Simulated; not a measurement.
Run report: Ni₃Sn₂S₂, single-point calculation

- system: Ni₃Sn₂S₂ (7 atoms in the cell)
- method: DFT, PBE, plane waves, PAW, no spin polarisation

The structure derives from an entry of the Crystallography Open Database. Figures and captions count atoms from 1; the log counts them from 0 in places.

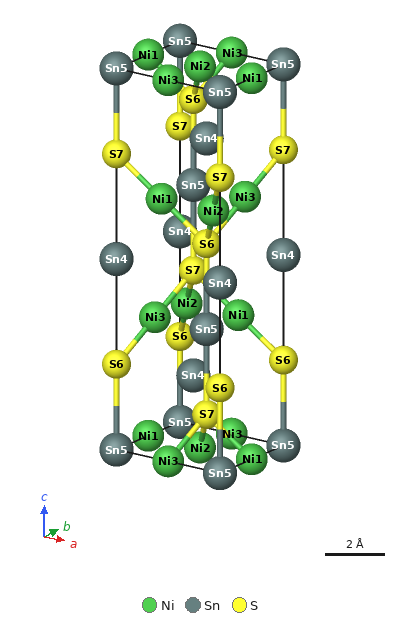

Fig. 1: The structure (ball-and-stick view of the cell 3 times as large as that of the calculation, set on its symmetry axes, seen slightly off an axis; atoms are numbered from 1 in the order of the input).

**Summary**

| quantity | value |
| --- | --- |
| outcome | converged |
| space group (tolerance 0.01 Å) | R-3m (166) |
| electrons treated | 94 |
| free energy | −31362.2230 eV |
| Fermi energy | 11.510 eV |
| gap on the k-point mesh | none (metallic) |
| pressure | 0.00 GPa |
| largest force (length of the vector) | under 0.001 eV/Å |
| hardware | 1 thread of Arm Neoverse V2, 24 GiB of memory available, shared host |
| wall time | 2.1 min |
| peak memory | 0.75 GiB |

These settings are looser than, or depart from, a standard set-up, so the numbers are not reference values for this system. Results for this metal are sensitive to the k-point mesh. Warnings of the run: the cutoff is below the recommended one. The run has no spin polarisation, so a magnetic state may lie lower.

**The input**
```yaml
crystal:
  lattice:
    - [2.8671209548, 1.655333055, 4.391941594]
    - [-2.8671209548, 1.655333055, 4.391941594]
    - [0.0, -3.3106661102, 4.3919415939]
  atoms:
    - { symbol: Ni, position: [0.0, 0.5, 0.5] }
    - { symbol: Ni, position: [0.5, 0.0, 0.5] }
    - { symbol: Ni, position: [0.5, 0.5, 0.0] }
    - { symbol: Sn, position: [0.5, 0.5, 0.5] }
    - { symbol: Sn, position: [0.0, 0.0, 0.0] }
    - { symbol: S, position: [0.2240704042, 0.2240704042, 0.2240704042] }
    - { symbol: S, position: [0.7759295958, 0.7759295958, 0.7759295958] }
basis:
  ecutwfc: 240.0
kpoints:
  mp_grid: { grid: [9, 9, 9] }
  band_path:
    path:
      - [[0.0, 0.0, 0.0], [0.5, 0.5, 0.5], [0.73862975, 0.26137025, 0.5]]
      - [[0.5, -0.26137025, 0.26137025], [0.5, 0.0, 0.0], [0.0, 0.0, 0.0], [0.38068512, -0.38068512, 0.0]]
      - [[0.61931488, 0.0, 0.38068512], [0.5, 0.0, 0.5], [0.0, 0.0, 0.0]]
    npoints: 14
hamiltonian:
  xc: pbe
scf:
  occupations: { method: fermi_dirac, width: 0.15 }
  n_extra_bands: 17
output:
  forces: true
  stress: true
  eigenvalues: true
  populations: true
  dos: { projected: true, de: 0.02, nscf_kmesh: { grid: [14, 14, 14] } }
  bader: true
  write_density: true
  write_potential: true
  elf: true
  volumetric_format: npy
```

Launched with:
```bash
dft run input.yaml --threads 1 --pin off --max-ram 2560MiB --backend cpu --events-out ev --progress --plain --runs-dir out
```

**Output**
```
Warning: basis.ecutwfc = 240 eV is below the records' recommended 420 eV, and the density's cutoff is lower with it unless basis.ecutrho_ratio is high enough to keep the records' density cutoff: compare with a run at a higher cutoff
scf.n_extra_bands = 17 over 47 filled bands (N_el = 94.0): the run solves 64 bands
Engine: dft, aarch64-unknown-linux-gnu
Pseudopotentials: kind: paw
Pseudopotential: Ni, paw, valence charge 18, recommended cutoff 420 eV (normal), Ni.paw
Pseudopotential: Sn, paw, valence charge 14, recommended cutoff 420 eV (normal), Sn.paw
Pseudopotential: S, paw, valence charge 6, recommended cutoff 420 eV (normal), S.paw
Functional definition: PBE
  parameter kappa = 0.804
  parameter beta = 0.06672455060314922
  exchange = pbe_x(kappa = kappa, mu = beta*pi^2/3)
  correlation = pbe_c(beta = beta)
Crystal: 7 atoms, lattice volume = 125.066 Å³
Basis set: ecut = 240 eV, 1049 PW (Γ), exchange–correlation on 60×60×60 points (8 copies of the dense FFT grid, shifted against one another)
Bands: 64, of which v1, the nominal top of the filled ones, is band 47 counted from 1 (46 counted from 0)
Symmetry: 12 space group operations
Space group: R-3m (ITA 166), of the structure as read, at distance tolerance 5.0e-5 Å
k-points: 85 of 729
Non-local potential: Ni, projectors of the file, l = 0: 3, l = 1: 2, l = 2: 3, l = 3: 1
Non-local potential: Sn, projectors of the file, l = 0: 2, l = 1: 2, l = 2: 2, l = 3: 2
Non-local potential: S, projectors of the file, l = 0: 2, l = 1: 2, l = 2: 2
PAW form: soft (Blöchl's): semilocal exchange-correlation on the pseudo side does not see the compensation charge
PAW one-centre angular grid: Ni, 590 points (default); XC on 64 Gauss nodes
PAW one-centre angular grid: Sn, 590 points (default); XC on 64 Gauss nodes
PAW one-centre angular grid: S, 110 points (default); XC on 64 Gauss nodes
Initial density: superposition of atomic densities (neutral atoms: chi_scale 0, normalization atom), corrected by the library's trained network
Initial wavefunctions: pseudopotential atomic-orbital guess
Functional: x = pbe(κ = 0.804, μ = 0.2195149727645171), c = pbe(β = 0.06672455060314922)
SCF iter   1: F=—  HF=-31363.117900 eV  |F-HF|=—  |Δ(HF+E_count)|=         —  Δρ=4.61e-2  dr2=1.05e0  ethr=1.77e-3  ⟨swp⟩=5.9  Hψ=21293  notcnv=0  defer=243
preconditioner: auto → Kerker (q_TF=auto, 2.601 Å⁻¹)  [metal: Δε(μ)=0.012 eV  Ē_g=14.552 eV  σ=0.150 eV  W_gap=0.02  n_scr=32 (ndim 8)  ℏωp=27.8 eV  f_vac=0.001  D(μ)=3.52/eV (n_scr^D=20)]
SCF iter   2: F=—  HF=-31362.374443 eV  |F-HF|=—  |Δ(HF+E_count)|=   7.43e-1  Δρ=1.16e-2  dr2=1.23e-1  ethr=1.12e-3  ⟨swp⟩=3.0  Hψ=11360  notcnv=0  defer=330
SCF iter   3: F=—  HF=-31362.240143 eV  |F-HF|=—  |Δ(HF+E_count)|=   1.34e-1  Δρ=9.33e-3  dr2=1.01e-1  ethr=1.31e-4  ⟨swp⟩=2.0  Hψ=9420  notcnv=0  defer=330
SCF iter   4: F=—  HF=-31362.223459 eV  |F-HF|=—  |Δ(HF+E_count)|=   1.67e-2  Δρ=1.54e-3  dr2=2.72e-3  ethr=1.07e-4  ⟨swp⟩=1.0  Hψ=5109  notcnv=0  defer=330
SCF iter   5: F=—  HF=-31362.223005 eV  |F-HF|=—  |Δ(HF+E_count)|=   4.54e-4  Δρ=2.92e-4  dr2=1.36e-4  ethr=2.89e-6  ⟨swp⟩=1.0  Hψ=5116  notcnv=0  defer=330
SCF iter   6: F=—  HF=-31362.222977 eV  |F-HF|=—  |Δ(HF+E_count)|=   2.75e-5  Δρ=8.27e-5  dr2=1.29e-5  ethr=1.45e-7  ⟨swp⟩=2.2  Hψ=6565  notcnv=0  defer=330
SCF iter   7: F=—  HF=-31362.222994 eV  |F-HF|=—  |Δ(HF+E_count)|=   1.67e-5  Δρ=1.90e-5  dr2=8.43e-7  ethr=1.37e-8  ⟨swp⟩=2.0  Hψ=6983  notcnv=0  defer=331
SCF iter   8: F=-31362.222994 eV  HF=-31362.222994 eV  |F-HF|=1.23e-8  |Δ(HF+E_count)|=   6.57e-8  Δρ=5.06e-6  dr2=6.09e-8  ethr=1.06e-10  ⟨swp⟩=13.9  Hψ=34797  notcnv=0
SCF 1 converged in 8 iterations: F = -31362.222994 eV  dr2 = 6.09e-8
  greatest PAW one-centre occupation: 1.014 electrons in one spin orbital (limit 2), on the Ni atom at site 2 (counted from 0), in its partial waves of l = 1
```

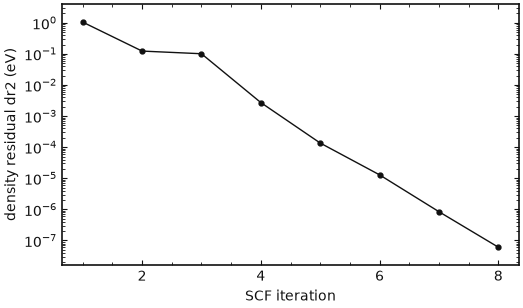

Fig. 2: Convergence of the self-consistent field: density residual dr2 against the SCF iteration. The residual falls at every step.

```
NSCF: frozen V_eff on 101 k-points
NSCF: frozen V_eff on 288 k-points
SCF converged after 8 iterations
Free energy (F): -31362.222994 eV
Harris-Foulkes:  -31362.222994 eV  (|F-HF|=1.23e-8)
Internal energy: -31361.974279 eV  (E = F + TS)
E sigma→0 (E₀):  -31362.098637 eV
Entropy (-TS):   -0.248715 eV (-35.531 meV/atom)
Fermi energy:    11.509982 eV
--- Per-component energies (eV) ---
  E_band       = -1317.426212
  E_kinetic    = 1481.572602
  E_local      = -16571.266328  (includes V_loc(G=0)·N_el)
  E_nonlocal   = 1985.403136
  E_hartree    = 7490.284139
  E_xc         = -1216.328309
  E_vxc        = -697.680295  (∫ρ·V_xc dr)
  E_paw        = -14455.244005  (= ΣΔE_a)
  E_vpaw       = -2496.017132  (= ΣTr[D̂ρ^β])
  E_aug_tail   = -0.022305  (compensation charges beyond the density's cutoff)
  E_ewald      = -10076.373209
  E_smearing   = -0.248715  (= −TS)
  E_closure    = -0.000000  (closes the sum)
  Σ components = -31362.222994   (vs F -31362.222994, Δ=0.00e0)
--- Forces (eV/Å), atoms counted from 1 ---
  atom   1  Ni    -0.00000000    -0.00000000     0.00000000
  atom   2  Ni    -0.00000000     0.00000000     0.00000000
  atom   3  Ni     0.00000000    -0.00000000    -0.00000000
  atom   4  Sn    -0.00000000     0.00000000    -0.00000000
  atom   5  Sn     0.00000000     0.00000000    -0.00000000
  atom   6  S      0.00000000     0.00000000    -0.00002294
  atom   7  S     -0.00000000    -0.00000000     0.00002294
  max |Σ_I F_I| component: 1.16e-17 eV/Å
--- Stress (GPa, compression-positive) ---
       -0.004716       0.000000      -0.000000
        0.000000      -0.004716      -0.000000
       -0.000000      -0.000000       0.003502
  P = ⅓ Tr σ = -0.0020 GPa (-0.020 kbar)
--- Band table (eV; the first three rows and the last of 85) ---
  k-point 0: bands = ["-92.1857", "-92.1822", "-92.1822", "-52.6120", "-52.6120", "-52.5691", "-52.2861", "-52.2861", "-52.2582", "-52.2064", "-52.1870", "-52.1870", "-10.4188", "-10.4188", "-10.3482", "-10.3482", "-10.3418", "-10.3206", "-10.2953", "-10.2953", "-10.2454", "-10.2454", "-2.7557", "-1.4319", "3.5381", "4.9900", "6.1126", "6.1126", "6.2357", "7.2998", "8.0602", "8.0602", "9.0898", "9.0898", "9.2995", "9.2995", "9.2997", "9.5689", "9.6973", "9.6973", "9.8213", "9.8213", "10.1370", "10.1845", "10.1845", "10.7325", "10.8816", "11.2410", "11.2410", "11.6205", "14.2521", "14.2521", "14.7881", "14.7881", "15.4581", "19.0011", "20.5231", "20.7647", "20.7647", "22.1335", "22.1335", "22.1940", "22.4902", "22.4902"]
  k-point 1: bands = ["-92.1857", "-92.1826", "-92.1814", "-52.6123", "-52.6005", "-52.5722", "-52.2871", "-52.2806", "-52.2507", "-52.2041", "-52.1917", "-52.1765", "-10.4168", "-10.4163", "-10.3478", "-10.3473", "-10.3425", "-10.3196", "-10.2935", "-10.2927", "-10.2448", "-10.2445", "-2.7092", "-1.4686", "3.5188", "4.8961", "6.0927", "6.1411", "6.2421", "7.2620", "7.9303", "8.0906", "9.0160", "9.0615", "9.1733", "9.2533", "9.2894", "9.6547", "9.7112", "9.7375", "9.8576", "9.9413", "10.1517", "10.2227", "10.2448", "10.7691", "11.0161", "11.3013", "11.4675", "11.6944", "13.9974", "14.0468", "14.8663", "15.1880", "15.5372", "19.0738", "20.1453", "20.3774", "20.5612", "20.9538", "22.1879", "22.3752", "22.5455", "22.7337"]
  k-point 2: bands = ["-92.1856", "-92.1829", "-92.1814", "-52.6096", "-52.6040", "-52.5732", "-52.2900", "-52.2871", "-52.2501", "-52.1999", "-52.1761", "-52.1706", "-10.4127", "-10.4078", "-10.3559", "-10.3490", "-10.3436", "-10.3203", "-10.3008", "-10.2951", "-10.2386", "-10.2359", "-2.5884", "-1.5730", "3.4761", "4.5952", "6.1053", "6.2103", "6.3570", "7.1313", "7.6129", "8.1070", "8.8065", "8.9952", "9.1382", "9.1428", "9.3057", "9.6615", "9.7826", "9.8761", "9.9591", "10.1479", "10.1551", "10.2553", "10.3881", "10.9305", "11.0726", "11.4687", "11.7895", "12.3574", "13.5865", "13.7780", "14.8446", "15.9403", "15.9495", "18.7556", "19.2758", "19.5716", "20.0694", "20.4683", "21.7949", "22.3395", "22.5414", "22.7904"]
  k-point 84: bands = ["-92.1890", "-92.1840", "-92.1840", "-52.6324", "-52.6139", "-52.6109", "-52.3005", "-52.2939", "-52.2936", "-52.2060", "-52.1942", "-52.1926", "-10.4173", "-10.4134", "-10.3647", "-10.3615", "-10.3534", "-10.3301", "-10.3168", "-10.3132", "-10.2463", "-10.2429", "-2.0612", "-1.9780", "3.1512", "3.8308", "6.1698", "6.2603", "7.1009", "7.1217", "7.2259", "7.8142", "7.9904", "8.8530", "8.9929", "9.1163", "9.1199", "9.5494", "9.7873", "9.8046", "10.1106", "10.1137", "10.1528", "10.6447", "10.7915", "11.1104", "11.2876", "11.6456", "12.5060", "13.7225", "14.3128", "14.4232", "14.6618", "16.9787", "17.1636", "18.2008", "18.6247", "18.8367", "19.1510", "19.4942", "20.2993", "20.5709", "21.3634", "21.7947"]
--- Löwdin populations: 7 sites ---
  site symbol       q [e]
     0     Ni     17.5883
     1     Ni     17.5883
     2     Ni     17.5883
     3     Sn     14.0463
     4     Sn     14.0149
     5      S      6.3241
     6      S      6.3241
  spilling = 0.005591 (of n_electrons = 94.000000)
--- Bader charges: 7 sites ---
  site symbol  charge [e]  shift [e]
     0     Ni      0.2493     0.0005
     1     Ni      0.2493     0.0005
     2     Ni      0.2493     0.0005
     3     Sn      0.3626     0.0008
     4     Sn      0.4656     0.0002
     5      S     -0.7880     0.0012
     6      S     -0.7880     0.0012
  estimated error of the sums over rays = 9.2e-4 e
```

**File bader_charges.tsv**
```
# site	symbol	x_ang	y_ang	z_ang	partial_charge_e	electrons	volume_ang3	relative_density_drop	shared_charge_e	partial_wave_shift_e
# quadrature_error_electrons = 9.2e-4
0	Ni	-1.4336	-0.8277	4.3919	0.24930	27.75070	11.95	-	0.24930	0.00047
1	Ni	1.4336	-0.8277	4.3919	0.24930	27.75070	11.95	-	0.24930	0.00047
2	Ni	0.0000	1.6553	4.3919	0.24928	27.75072	11.95	-	0.24928	0.00047
3	Sn	0.0000	0.0000	6.5879	0.36259	49.63741	23.45	-	0.36259	0.00081
4	Sn	0.0000	0.0000	0.0000	0.46562	49.53438	23.18	-	0.46562	0.00020
5	S	0.0000	0.0000	2.9523	-0.78804	16.78804	21.30	-	-0.78804	0.00122
6	S	0.0000	0.0000	10.2235	-0.78804	16.78804	21.30	-	-0.78804	0.00122
```
